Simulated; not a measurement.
# Absorption coefficient of SnS

SnS (space group Pnma, No. 62), with a = 11.200 Å, b = 3.987 Å and c = 4.334 Å. The response was computed with PBEsol and spin–orbit coupling, for independent particles, on a mesh of 4 × 8 × 6 k-points with the bands interpolated in between, with Gaussian lines of 0.17 eV full width. The curve follows from the dielectric function for the field along the crystal's 11.20 Å period.

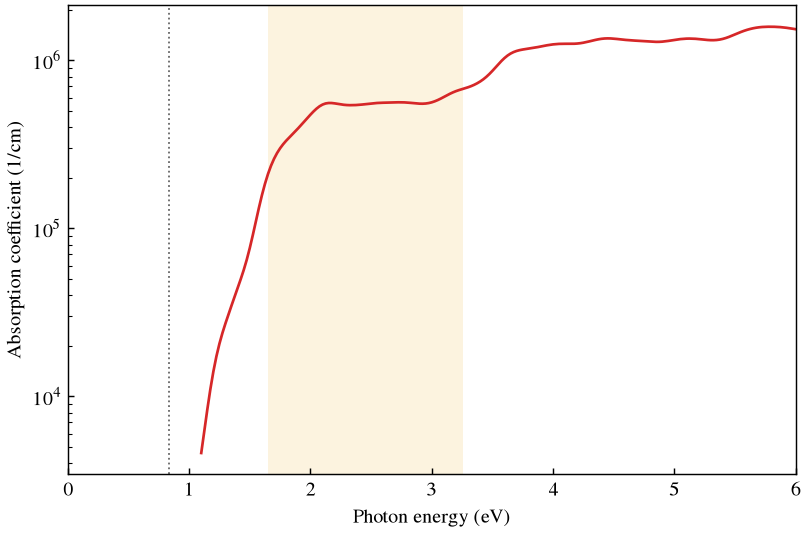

The dotted line marks the smallest vertical gap, 0.83 eV. The absorption curve is drawn from 1.1 eV on, since nearer the gap the width of the lines shapes it. At 2.0 eV the coefficient is 470000 per cm, so the intensity falls to 1/e within 21.1 nm. Visible light is shaded.

Local fields are left out. PBEsol as a rule gives too small a gap, so direct absorption probably starts at a higher energy in the real crystal.

Cost of the run (SCF, optical response and bands, PBEsol, spin-orbit, SnS, 8 atoms, k-mesh 2×6×5, cutoff 420 eV, dense mesh 4×8×6): 7.8 min of wall time on 16 threads of Arm Neoverse V2, shared host.
